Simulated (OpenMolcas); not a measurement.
# Mn⁴⁺: multiconfigurational calculation

System: Mn⁴⁺, among 6 point charges of −2 e at 1.67 Å, octahedron (Oh), whose field is part of the energies.
Method: state-averaged CASSCF, active space 3 electrons in the shell 3d, basis ANO-RCC-VTZP, DKH2 scalar Hamiltonian, spin-orbit coupling by RASSI with atomic mean-field integrals (OpenMolcas).

**Input file**
```
&GATEWAY
Coord
1

Mn 0.0 0.0 0.0
Basis=ANO-RCC-VTZP
Group=XYZ
NoMove
AngMom=0.0 0.0 0.0
AMFI
XField
3 Angstrom 0
1.670000 0.000000 0.000000 -2.000000
0.000000 1.670000 0.000000 -2.000000
0.000000 0.000000 1.670000 -2.000000
&SEWARD
&RASSCF
FileOrb=start.orb
Symmetry=1
Spin=4
nActEl=3 0 0
Inactive=3 6
Ras2=5 0
CIRoot=10 10 1
SDav=10
CIMx=300
Iter=120 100
PrWF=0.3
OrbListing=Nothing
MaxOrb=0
>>> COPY $Project.JobIph JOB001
&RASSCF
FileOrb=start.orb
Symmetry=1
Spin=2
nActEl=3 0 0
Inactive=3 6
Ras2=5 0
CIRoot=40 40 1
SDav=40
CIMx=300
Iter=120 100
PrWF=0.3
OrbListing=Nothing
MaxOrb=0
>>> COPY $Project.JobIph JOB002
&RASSI
NrOfJobIphs=2 10 40
1 2 3 4 5 6 7 8 9 10
1 2 3 4 5 6 7 8 9 10 11 12 13 14 15 16 17 18 19 20 21 22 23 24 25 26 27
28 29 30 31 32 33 34 35 36 37 38 39 40
IphNames
JOB001
JOB002
EJob
SpinOrbit
DIPRint=1.0
SOCoupling=1000.0
Subsets=2
Property=9
'ANGMOM' 1 'ANGMOM' 2 'ANGMOM' 3 'MLTPL  1' 1 'MLTPL  1' 2 'MLTPL  1' 3
'AMFI' 1 'AMFI' 2 'AMFI' 3
SOProperty=3
'ANGMOM' 1 'ANGMOM' 2 'ANGMOM' 3
```

The file start.orb holds starting orbitals from an earlier step. A driver script formed the levels outside the program, from RASSI's spin-orbit matrix and the active-space energies, averaged over the components of each term or state.

Launched with:
```bash
OMP_NUM_THREADS=1 MOLCAS_MEM=1689 MOLCAS_PROJECT=a pymolcas a.inp > a.log  # once for each step of the input, in one work folder
```

**Log (extracts)**
```
--- SEWARD ---
Basis set label: MN.ANO-RCC...6S5P3D2F1G.

      Electronic valence basis set:
      ------------------
      Associated Effective Charge  25.000000 au
      Associated Actual Charge     25.000000 au
      Nuclear Model: Point charge

      Shell  nPrim  nBasis  Cartesian Spherical Contaminant
         s      21       6        X
         p      15       5        X
         d      10       3                 X
         f       6       2                 X
         g       4       1                 X
                  Relativistic Douglas-Kroll-Hess integrals:
                    - DKH order of Hamiltonian: 2
                    - DKH order of Properties : 0
                  Atomic mean-field integrals
--- RASSCF ---
Wave function specifications:
      -----------------------------

      Number of closed shell electrons          18
      Number of electrons in active shells       3
      Max number of holes in RAS1 space          0
      Max nr of electrons in RAS3 space          0
      Number of inactive orbitals                9
      Number of active orbitals                  5
      Number of secondary orbitals              45
      Spin quantum number                      1.5
      State symmetry                             1
Orbital specifications:
      -----------------------

      Symmetry species                           1   2
                                                ag  au
      Frozen orbitals                            0   0
      Inactive orbitals                          3   6
      Active orbitals                            5   0
      RAS1 orbitals                              0   0
      RAS2 orbitals                              5   0
      RAS3 orbitals                              0   0
      Secondary orbitals                        22  23
      Deleted orbitals                           0   0
      Number of basis functions                 30  29
      Number of CSFs                            10
      Number of root(s) required                10
      Iter CI   SX   CI       RASSCF       Energy    max ROT     max BLB   max BLB  Level Ln srch  Step   QN
          iter iter root      energy       change     param      element    value   shift minimum  type update
 Nr of preliminary CI iterations:   1
      Total energies have been shifted. Add                -1000.00 au
        1   1   10    0  -168.34730328    0.00E+00  -2.32E-01*   5  11 2 -5.93E-01*  0.13   0.00    SX    NO
        2   1   11    0  -168.72605551   -3.79E-01*  3.43E-02    6  12 2  2.05E-01*  0.43   0.00    SX    NO
        3   1   10    0  -168.74617889   -2.01E-02*  1.01E-02    5  11 2 -3.77E-02*  0.35   0.00    SX    NO
        4   1    9    0  -168.74742811   -1.25E-03*  2.61E-03    6  12 2  1.50E-02*  0.37   0.00    SX    NO
        5   1    9    0  -168.74753629   -1.08E-04* -6.80E-04    4  10 2 -3.64E-03*  0.36   0.78    QN   YES
        6   1    6    0  -168.74754626   -9.96E-06* -2.38E-05    3  11 1 -1.39E-04*  0.37   1.01    QN   YES
        7   1    5    0  -168.74754627   -1.47E-08*  5.31E-06    3  11 1 -3.30E-05   0.37   1.25    QN   YES
        8   1    3    0  -168.74754627   -6.74E-10   1.30E-07    6   9 2 -9.42E-07   0.37   1.01    QN   YES
      Convergence after  8 iterations
        9   1    3    0  -168.74754627   -1.14E-12   1.30E-07    4  13 2  1.93E-07   0.37   1.01    QN   YES
      Natural orbitals and occupation numbers for root  1
      sym 1:   1.000000   1.000000   0.000000   1.000000  -0.000000
      Natural orbitals and occupation numbers for root  2
      sym 1:   1.000000   0.865390   0.134610   0.134610   0.865390
      Natural orbitals and occupation numbers for root  3
      sym 1:   1.000000   0.064444   0.935556   0.935556   0.064444
::    RASSCF root number  1 Total energy:  -1168.80776508
::    RASSCF root number  2 Total energy:  -1168.78037996
::    RASSCF root number  3 Total energy:  -1168.78037996
::    RASSCF root number  4 Total energy:  -1168.78037996
::    RASSCF root number  5 Total energy:  -1168.75980214
::    RASSCF root number  6 Total energy:  -1168.75980214
::    RASSCF root number  7 Total energy:  -1168.75980214
::    RASSCF root number  8 Total energy:  -1168.68238378
::    RASSCF root number  9 Total energy:  -1168.68238378
::    RASSCF root number 10 Total energy:  -1168.68238378
--- RASSCF ---
Wave function specifications:
      -----------------------------

      Number of closed shell electrons          18
      Number of electrons in active shells       3
      Max number of holes in RAS1 space          0
      Max nr of electrons in RAS3 space          0
      Number of inactive orbitals                9
      Number of active orbitals                  5
      Number of secondary orbitals              45
      Spin quantum number                      0.5
      State symmetry                             1
Orbital specifications:
      -----------------------

      Symmetry species                           1   2
                                                ag  au
      Frozen orbitals                            0   0
      Inactive orbitals                          3   6
      Active orbitals                            5   0
      RAS1 orbitals                              0   0
      RAS2 orbitals                              5   0
      RAS3 orbitals                              0   0
      Secondary orbitals                        22  23
      Deleted orbitals                           0   0
      Number of basis functions                 30  29
      Number of CSFs                            40
      Number of root(s) required                40
      Iter CI   SX   CI       RASSCF       Energy    max ROT     max BLB   max BLB  Level Ln srch  Step   QN
          iter iter root      energy       change     param      element    value   shift minimum  type update
 Nr of preliminary CI iterations:   1
      Total energies have been shifted. Add                -1000.00 au
        1   1    8    0  -168.61472087    0.00E+00  -1.28E-02    4  12 1 -1.17E-02*  0.36   0.00    SX    NO
        2   1    9    0  -168.61551441   -7.94E-04* -9.23E-04    6  10 2 -1.08E-02*  0.34   0.00    SX    NO
        3   1    8    0  -168.61555837   -4.40E-05*  5.91E-04    3  10 2 -1.18E-03*  0.35   0.00    SX    NO
        4   1    8    0  -168.61556160   -3.23E-06*  8.00E-05    6  10 2 -8.02E-04*  0.34   0.00    SX    NO
        5   1    6    0  -168.61556186   -2.61E-07* -3.65E-05    6  10 2  1.37E-04*  0.34   0.81    QN   YES
        6   1    5    0  -168.61556189   -2.43E-08* -4.42E-06    3  10 1 -8.92E-06   0.34   1.06    QN   YES
        7   1    3    0  -168.61556189   -3.01E-10   3.51E-07    6  10 2 -2.19E-06   0.34   1.11    QN   YES
      Convergence after  7 iterations
        8   1    3    0  -168.61556189   -3.41E-12   3.51E-07    6  10 2 -1.11E-07   0.34   1.11    QN   YES
      Natural orbitals and occupation numbers for root  1
      sym 1:   1.000401   0.925371   0.911460   0.064689   0.098079
      Natural orbitals and occupation numbers for root  2
      sym 1:   0.891087   0.966117   0.980028   0.098079   0.064689
      Natural orbitals and occupation numbers for root  3
      sym 1:   0.950268   0.867952   0.936979   0.157186   0.087614
::    RASSCF root number  1 Total energy:  -1168.70383139
::    RASSCF root number  2 Total energy:  -1168.70383139
::    RASSCF root number  3 Total energy:  -1168.70004722
::    RASSCF root number  4 Total energy:  -1168.70004722
::    RASSCF root number  5 Total energy:  -1168.70004722
::    RASSCF root number  6 Total energy:  -1168.68880928
::    RASSCF root number  7 Total energy:  -1168.68169483
::    RASSCF root number  8 Total energy:  -1168.68169483
::    RASSCF root number  9 Total energy:  -1168.68169483
::    RASSCF root number 10 Total energy:  -1168.66640342
::    RASSCF root number 11 Total energy:  -1168.66640342
::    RASSCF root number 12 Total energy:  -1168.66640342
::    RASSCF root number 13 Total energy:  -1168.66459803
::    RASSCF root number 14 Total energy:  -1168.66459803
::    RASSCF root number 15 Total energy:  -1168.66459803
::    RASSCF root number 16 Total energy:  -1168.65395403
::    RASSCF root number 17 Total energy:  -1168.65395403
::    RASSCF root number 18 Total energy:  -1168.64405499
::    RASSCF root number 19 Total energy:  -1168.64405499
::    RASSCF root number 20 Total energy:  -1168.64405499
::    RASSCF root number 21 Total energy:  -1168.63702182
::    RASSCF root number 22 Total energy:  -1168.63702182
::    RASSCF root number 23 Total energy:  -1168.63702182
::    RASSCF root number 24 Total energy:  -1168.62967465
::    RASSCF root number 25 Total energy:  -1168.62967465
::    RASSCF root number 26 Total energy:  -1168.62967465
::    RASSCF root number 27 Total energy:  -1168.61229415
::    RASSCF root number 28 Total energy:  -1168.61229415
::    RASSCF root number 29 Total energy:  -1168.56947808
::    RASSCF root number 30 Total energy:  -1168.56562034
--- RASSI ---
SPIN-FREE ENERGIES:
  (Shifted by EMIN (a.u.) =      -1168.8077650789)

 SF State       Relative EMIN(au)   Rel lowest level(eV)    D:o, cm**(-1)      L_eff

     1             0.0000000000        0.0000000000              0.0000         3.0
     2             0.0273851205        0.7451870919           6010.3392         3.0
     3             0.0273851205        0.7451870919           6010.3392         3.0
     4             0.0273851205        0.7451870919           6010.3392         3.0
     5             0.0479629373        1.3051380117          10526.6480         3.0
     6             0.0479629373        1.3051380117          10526.6480         3.0
     7             0.0479629373        1.3051380117          10526.6480         3.0
    11             0.1039336896        2.8281797710          22810.8082         4.0
    12             0.1039336896        2.8281797710          22810.8082         4.0
    13             0.1077178579        2.9311522378          23641.3372         4.1
    14             0.1077178579        2.9311522378          23641.3372         4.1
    15             0.1077178579        2.9311522378          23641.3372         4.1
    16             0.1189557994        3.2369522035          26107.7802         4.0
     8             0.1253812975        3.4117989134          27518.0140         1.1
     9             0.1253812975        3.4117989134          27518.0140         1.1
    10             0.1253812975        3.4117989134          27518.0140         1.1
    17             0.1260702491        3.4305462428          27669.2215         3.8
    18             0.1260702491        3.4305462428          27669.2215         3.8
    19             0.1260702491        3.4305462428          27669.2215         3.8
    20             0.1413616637        3.8466468311          31025.2990         4.5
    21             0.1413616637        3.8466468311          31025.2990         4.5
    22             0.1413616637        3.8466468311          31025.2990         4.5
    23             0.1431670484        3.8957738504          31421.5352         3.9
    24             0.1431670484        3.8957738504          31421.5352         3.9
    25             0.1431670484        3.8957738504          31421.5352         3.9
    26             0.1538110448        4.1854117480          33757.6223         3.9
    27             0.1538110448        4.1854117480          33757.6223         3.9
    28             0.1637100843        4.4547783375          35930.2104         3.4
    29             0.1637100843        4.4547783375          35930.2104         3.4
    30             0.1637100843        4.4547783375          35930.2104         3.4
    31             0.1707432626        4.6461608663          37473.8146         4.8
    32             0.1707432626        4.6461608663          37473.8146         4.8
    33             0.1707432626        4.6461608663          37473.8146         4.8
    34             0.1780904274        4.8460874061          39086.3309         3.1
    35             0.1780904274        4.8460874061          39086.3309         3.1
    36             0.1780904274        4.8460874061          39086.3309         3.1
    37             0.1954709252        5.3190348467          42900.9093         3.6
    38             0.1954709252        5.3190348467          42900.9093         3.6
    39             0.2382869946        6.4841194481          52297.9503         3.0
    40             0.2421447344        6.5890938964          53144.6263         3.0
Eigenvalues of complex Hamiltonian:
   -----------------------------------
  (Shifted by EMIN (a.u.) =      -1168.8077650789)

 SO State       Relative EMIN(au)   Rel lowest level(eV)    D:o, cm**(-1)     J-value

     1            -0.0002942543        0.0000000000              0.0000         2.6
     2            -0.0002942543        0.0000000000              0.0000         2.7
     3            -0.0002942543        0.0000000000              0.0000         2.7
     4            -0.0002942543        0.0000000000              0.0000         2.6
     5             0.0264979772        0.7290537598           5880.2151         2.5
     6             0.0264979772        0.7290537598           5880.2151         2.5
     7             0.0269911203        0.7424728649           5988.4475         2.8
     8             0.0269911203        0.7424728649           5988.4475         2.7
     9             0.0269911203        0.7424728649           5988.4475         2.5
    10             0.0269911203        0.7424728649           5988.4475         2.7
    11             0.0274689710        0.7554758473           6093.3236         2.9
    12             0.0274689710        0.7554758473           6093.3236         2.7
    13             0.0274689710        0.7554758473           6093.3236         2.8
    14             0.0274689710        0.7554758473           6093.3236         2.6
    15             0.0277668307        0.7635810226           6158.6963         2.9
    16             0.0277668307        0.7635810226           6158.6963         2.9
    17             0.0465566072        1.2748768882          10282.5756         2.3
    18             0.0465566072        1.2748768882          10282.5756         2.3
    19             0.0468232697        1.2821331435          10341.1012         2.6
    20             0.0468232697        1.2821331435          10341.1012         2.5
    21             0.0468232697        1.2821331435          10341.1012         2.6
    22             0.0468232697        1.2821331435          10341.1012         2.5
    23             0.0489697663        1.3405422920          10812.2028         3.2
    24             0.0489697663        1.3405422920          10812.2028         3.1
    25             0.0489697663        1.3405422920          10812.2028         3.1
    26             0.0489697663        1.3405422921          10812.2028         3.2
    27             0.0502156792        1.3744453098          11085.6490         3.4
    28             0.0502156792        1.3744453098          11085.6490         3.4
    29             0.1035718105        2.8263396060          22795.9663         2.8
    30             0.1035718105        2.8263396060          22795.9663         2.8
    31             0.1035718105        2.8263396060          22795.9663         3.4
    32             0.1035718105        2.8263396060          22795.9663         3.4
    33             0.1074766934        2.9325968830          23652.9890         3.2
    34             0.1074766934        2.9325968830          23652.9890         3.2
    35             0.1074766934        2.9325968830          23652.9890         3.7
    36             0.1074766934        2.9325968830          23652.9890         3.7
    37             0.1080843790        2.9491328493          23786.3606         3.0
    38             0.1080843790        2.9491328493          23786.3606         3.0
    39             0.1193225748        3.2549397365          26252.8595         3.4
    40             0.1193225748        3.2549397365          26252.8595         3.4
    41             0.1237033778        3.3741474595          27214.3346         0.6
Weights of the five most important spin-orbit-free states for each spin-orbit state.

 SO State  Total energy (au)           Spin-free states, spin, and weights
 -------------------------------------------------------------------------------------------------------
    1        -0.000294       1 1.5  0.9911    4 1.5  0.0039    3 1.5  0.0033    2 1.5  0.0012   17 0.5  0.0002
    2        -0.000294       1 1.5  0.9911    2 1.5  0.0036    3 1.5  0.0030    4 1.5  0.0018   19 0.5  0.0002
    3        -0.000294       1 1.5  0.9911    3 1.5  0.0034    4 1.5  0.0028    2 1.5  0.0023   19 0.5  0.0002
    4        -0.000294       1 1.5  0.9911    2 1.5  0.0042    4 1.5  0.0028    3 1.5  0.0015   18 0.5  0.0002
    5         0.026498       4 1.5  0.3323    2 1.5  0.3323    3 1.5  0.3323    7 1.5  0.0010    6 1.5  0.0010
    6         0.026498       4 1.5  0.3323    3 1.5  0.3323    2 1.5  0.3323    5 1.5  0.0010    7 1.5  0.0010
    7         0.026991       3 1.5  0.3891    2 1.5  0.3721    4 1.5  0.2176    1 1.5  0.0078    6 1.5  0.0053
    8         0.026991       3 1.5  0.4735    4 1.5  0.3410    2 1.5  0.1643    1 1.5  0.0078    6 1.5  0.0057
    9         0.026991       4 1.5  0.4353    2 1.5  0.2782    3 1.5  0.2653    1 1.5  0.0078    5 1.5  0.0054
   10         0.026991       2 1.5  0.4905    4 1.5  0.3112    3 1.5  0.1771    1 1.5  0.0078    7 1.5  0.0053
   11         0.027469       4 1.5  0.4139    2 1.5  0.3302    3 1.5  0.2417    6 1.5  0.0058    7 1.5  0.0037
   12         0.027469       3 1.5  0.4015    4 1.5  0.3108    2 1.5  0.2735    7 1.5  0.0055    5 1.5  0.0046
```

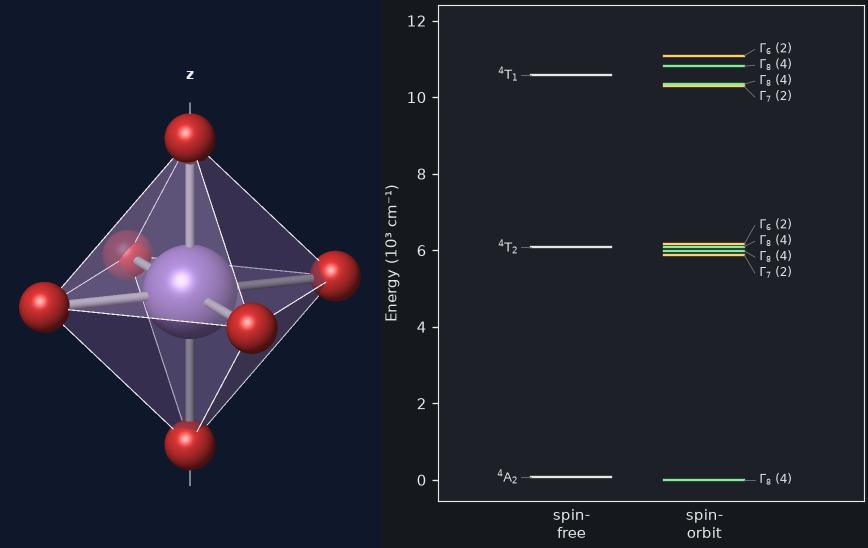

Mn⁴⁺ (3d³) among 6 point charges of −2 e at 1.67 Å, arranged as: octahedron (Oh), with its levels. Labels give the representation in O, Td, D4 or D3 as the site allows (double group for half-integer spin) where it could be assigned and, in brackets, the degeneracy; spin-free states, where drawn, share the zero of the spin-orbit levels. The ground level is Γ₈, 4-fold degenerate, 100 % from states of spin multiplicity 4. The next level lies at 5,880 cm⁻¹ (Γ₇). The lowest spin-free state is ⁴A₂, from the free-ion F term; of the same spin there follow at 6,010 cm⁻¹ (⁴T₂) and 10,500 cm⁻¹ (⁴T₁) above it.

**Key numbers**

| quantity | value |
| --- | --- |
| outcome | converged |
| energy of the lowest spin-free term | −1168.80777 hartree |
| energy of the lowest spin-orbit level | −1168.80806 hartree |
| largest spread among components of a term | 0.0 cm⁻¹ |
| hardware | 1 CPU thread, shared host |
| wall time | 8.9 s |

**Remarks**

Without dynamic correlation the splittings between terms come out too large, often by 20 to 50 %. To bear in mind: point charges lack covalency, field too small at true ligand charges.
